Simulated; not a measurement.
RuSi: single-point calculation

The run: single-point calculation of RuSi (2 atoms in the cell). Method and program: DFT LDA, scalar-relativistic, plane waves, PAW, no spin polarisation.

The structure derives from a Materials Project entry. Figures and captions count atoms from 1; the log counts them from 0 in places.

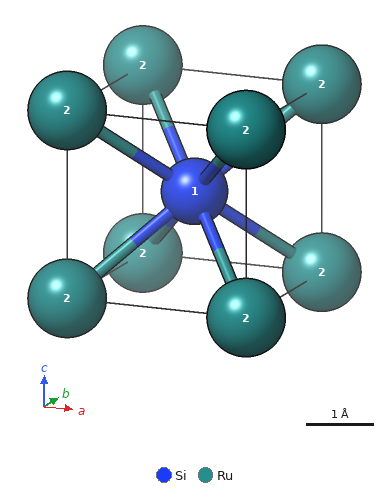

**Figure 1.** The structure as given in the input (ball-and-stick view of the cell of the calculation, seen slightly off an axis; atoms are numbered from 1 in the order of the input). Near neighbours in the crystal (not all of them lie inside the picture): Si has 8 Ru at 2.53 Å; Ru has 8 Si at 2.53 Å.

Input
```yaml
crystal:
  lattice:
    - [2.91612407, 0.0, 0.0]
    - [0.0, 2.91612407, 0.0]
    - [0.0, 0.0, 2.91612407]
  atoms:
    - { symbol: Si, position: [0.5, 0.5, 0.5] }
    - { symbol: Ru, position: [0.0, 0.0, 0.0] }
basis:
  ecutwfc: 420
  fft_grid_basis: typed
kpoints:
  mp_grid: { grid: [12, 12, 12] }
hamiltonian:
  xc: lda
  pseudopotentials: { kind: paw }
scf:
  occupations: { method: gaussian, width: 0.05 }
output:
  forces: true
  stress: true
  eigenvalues: true
  bader: true
  write_density: true
  volumetric_format: npy
```

Run as:
```bash
dft run input.yaml --threads 1 --pin off --max-ram 2560MiB --backend cpu --events-out ev --progress --plain --runs-dir out
```

Log
```
Engine: dft, aarch64-unknown-linux-gnu
Pseudopotentials: kind: paw
Pseudopotential: Si, paw, valence charge 4, recommended cutoff 420 eV (normal), Si.paw
Pseudopotential: Ru, paw, valence charge 16, recommended cutoff 420 eV (normal), Ru.paw
Functional definition: SPW92
  exchange = slater_x
  correlation = pw_c
Crystal: 2 atoms, lattice volume = 24.798 Å³
Basis set: ecut = 420 eV, 461 PW (Γ)
Bands: 14, of which v1, the nominal top of the filled ones, is band 10 counted from 1 (9 counted from 0)
Symmetry: 48 space group operations
Space group: Pm-3m (ITA 221), of the structure as read, at distance tolerance 2.9e-5 Å
k-points: 84 of 1728
Non-local potential: Si, projectors of the file, l = 0: 2, l = 1: 2, l = 2: 2
Non-local potential: Ru, projectors of the file, l = 0: 3, l = 1: 2, l = 2: 2, l = 3: 1
PAW form: soft (Blöchl's): semilocal exchange-correlation on the pseudo side does not see the compensation charge
PAW frozen core: Si, regenerated for the run's functional, and the local potential with it (the file was generated under x = pbe(κ = 0.804, μ = 0.2195149727645171), c = pbe(β = 0.06672455060314922))
PAW frozen core: Ru, regenerated for the run's functional, and the local potential with it (the file was generated under x = pbe(κ = 0.804, μ = 0.2195149727645171), c = pbe(β = 0.06672455060314922))
PAW one-centre angular grid: Si, 110 points (default); XC on 64 Gauss nodes
PAW one-centre angular grid: Ru, 590 points (default); XC on 64 Gauss nodes
Initial density: superposition of atomic densities (neutral atoms: chi_scale 0, normalization atom), corrected by the library's trained network
Initial wavefunctions: pseudopotential atomic-orbital guess
Functional: x = slater, c = lda
SCF iter   1: F=—  HF=-6368.341507 eV  |F-HF|=—  |Δ(HF+E_count)|=         —  Δρ=9.88e-3  dr2=2.72e-2  ethr=1.77e-3  ⟨swp⟩=5.2  Hψ=6612  notcnv=0
preconditioner: auto → none  [metal: Δε(μ)=0.010 eV  Ē_g=8.987 eV  σ=0.050 eV  W_gap=0.11  n_scr=6 (ndim 8)  ℏωp=25.8 eV  f_vac=0.000  D(μ)=0.71/eV (n_scr^D=6)  sad-step TF]
SCF iter   2: F=—  HF=-6368.338181 eV  |F-HF|=—  |Δ(HF+E_count)|=   3.33e-3  Δρ=6.07e-3  dr2=1.16e-2  ethr=1.36e-4  ⟨swp⟩=1.0  Hψ=1850  notcnv=0
SCF iter   3: F=—  HF=-6368.335767 eV  |F-HF|=—  |Δ(HF+E_count)|=   2.41e-3  Δρ=6.30e-4  dr2=7.66e-5  ethr=5.78e-5  ⟨swp⟩=2.7  Hψ=1880  notcnv=0
SCF iter   4: F=—  HF=-6368.335746 eV  |F-HF|=—  |Δ(HF+E_count)|=   2.12e-5  Δρ=1.93e-4  dr2=7.28e-6  ethr=3.83e-7  ⟨swp⟩=2.1  Hψ=1884  notcnv=0
SCF iter   5: F=—  HF=-6368.335745 eV  |F-HF|=—  |Δ(HF+E_count)|=   1.43e-6  Δρ=2.75e-5  dr2=1.21e-7  ethr=3.64e-8  ⟨swp⟩=2.8  Hψ=1885  notcnv=0
SCF iter   6: F=-6368.335745 eV  HF=-6368.335745 eV  |F-HF|=1.03e-9  |Δ(HF+E_count)|=   2.44e-8  Δρ=5.96e-6  dr2=1.83e-9  ethr=5.00e-10  ⟨swp⟩=4.7  Hψ=4306  notcnv=0
SCF 1 converged in 6 iterations: F = -6368.335745 eV  dr2 = 1.83e-9
  greatest PAW one-centre occupation: 0.999 electrons in one spin orbital (limit 2), on the Ru atom at site 1 (counted from 0), in its partial waves of l = 0
```

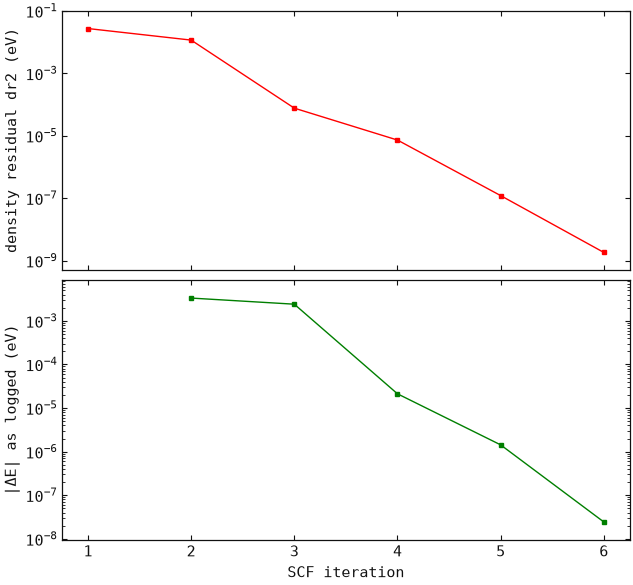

**Figure 2.** Convergence of the self-consistent field: density residual dr2 and size of the energy change against the SCF iteration. The residual falls at every step.

```
SCF converged after 6 iterations
Free energy (F): -6368.335745 eV
Harris-Foulkes:  -6368.335745 eV  (|F-HF|=1.03e-9)
Internal energy: -6368.335115 eV  (E = F + TS)
E sigma→0 (E₀):  -6368.335430 eV
Entropy (-TS):   -0.000630 eV (-0.315 meV/atom)
Fermi energy:    19.379851 eV
--- Per-component energies (eV) ---
  E_band       = -70.918551
  E_kinetic    = 563.596842
  E_local      = -1655.286748  (includes V_loc(G=0)·N_el)
  E_nonlocal   = 374.868835
  E_hartree    = 582.530767
  E_xc         = -247.770655
  E_vxc        = -290.597137  (∫ρ·V_xc dr)
  E_paw        = -3828.080558  (= ΣΔE_a)
  E_vpaw       = -228.560503  (= ΣTr[D̂ρ^β])
  E_aug_tail   = -0.000255  (compensation charges beyond the density's cutoff)
  E_ewald      = -2158.849359
  E_core_change = 0.656016  (= ΣΔE_core)
  E_smearing   = -0.000630  (= −TS)
  E_closure    = -0.000000  (closes the sum)
  Σ components = -6368.335745   (vs F -6368.335745, Δ=0.00e0)
--- Forces (eV/Å), atoms counted from 1 ---
  atom   1  Si    -0.00000000     0.00000000     0.00000000
  atom   2  Ru     0.00000000    -0.00000000     0.00000000
  max |Σ_I F_I| component: 2.05e-31 eV/Å
--- Stress (GPa, compression-positive) ---
       -6.416475      -0.000000       0.000000
        0.000000      -6.416475       0.000000
        0.000000       0.000000      -6.416475
  P = ⅓ Tr σ = -6.4165 GPa (-64.165 kbar)
--- Band table (eV; the first three rows and the last of 84) ---
  k-point 0: bands = ["-53.4019", "-23.3927", "-23.3927", "-23.3927", "6.1784", "14.1982", "14.1982", "18.4660", "18.4660", "18.4660", "21.9669", "21.9669", "21.9669", "28.8289"]
  k-point 1: bands = ["-53.4004", "-23.4121", "-23.3910", "-23.3910", "6.3140", "14.2114", "14.2536", "18.1787", "18.1787", "18.4877", "21.4834", "22.3508", "22.3508", "28.4879"]
  k-point 2: bands = ["-53.3962", "-23.4649", "-23.3864", "-23.3864", "6.7133", "14.1546", "14.4106", "17.5717", "17.5717", "18.5476", "20.5736", "23.2537", "23.2537", "27.6450"]
  k-point 83: bands = ["-53.3348", "-23.6043", "-23.6043", "-23.6043", "12.2625", "12.2625", "12.2625", "16.0933", "20.1325", "20.1325", "22.1661", "22.1661", "22.1661", "25.8322"]
--- Bader charges: 2 sites ---
  site symbol  charge [e]  shift [e]
     0     Si      0.7593     0.0024
     1     Ru     -0.7593     0.0024
  estimated error of the sums over rays = 4.8e-4 e
```

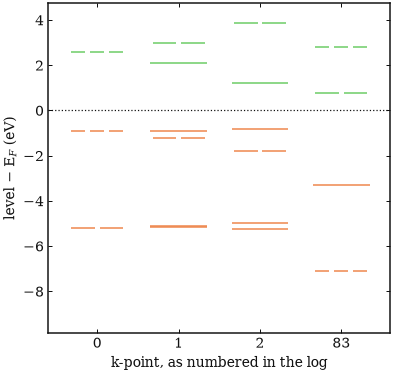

**Figure 3.** Kohn–Sham levels near the Fermi level (dotted) at the few k-points that the log prints; levels within 0.02 eV of each other stand side by side. The system is metallic on the full mesh.

Key numbers

```tsv
quantity	value
outcome	converged
space group (tolerance 0.01 Å)	Pm-3m (221)
electrons treated	20
free energy	−6368.3357 eV
Fermi energy	19.380 eV
gap on the k-point mesh	none (metallic)
pressure	−6.42 GPa
largest force (length of the vector)	under 0.001 eV/Å
hardware	1 thread of Arm Neoverse N1, 98 GiB of memory available, shared host
wall time	21 s
peak memory	0.29 GiB
```

Remarks

The cell is under a tension of 6.4 GPa at this level, so it is not at its equilibrium volume.
